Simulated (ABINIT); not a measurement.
# BN: zero-point motion and the gap

BN (space group F4̄3m, No. 216), a = 3.626 Å. The shift comes from the electron–phonon self-energy, computed by ABINIT with LDA and summed on 24 × 24 × 24 phonon wavevectors, taken at the Kohn–Sham energies.

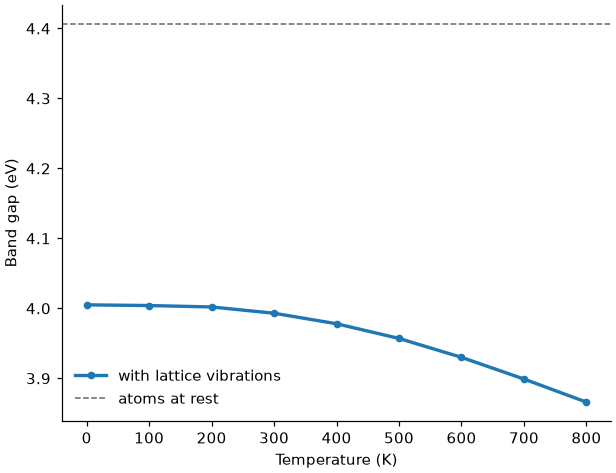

Zero-point motion lowers the gap by 402 meV. At 300 K the shift is −414 meV. Thermal expansion is left out, and the gap of the resting crystal, 4.41 eV, is that of LDA, which is too small as a rule. BN usually takes another structure.

Measured cost of this study's runs, whether or not they are used above (ABINIT, LDA, BN, 2 atoms, cutoff 42 Ha, q-mesh 4×4×4), all on 5 MPI ranks of Intel Xeon at 2.80GHz (Skylake/Cascade Lake), shared host:

| run | k-mesh | dense mesh | wall time |
| --- | --- | --- | --- |
| phonons and first-order potentials by linear response | 8×8×8 | – | 11 min |
| electron-phonon self-energy | 24×24×24 | 24×24×24 | 49 s |

Each time is that of one step. Some steps read the files of earlier runs, which need not all be listed here.
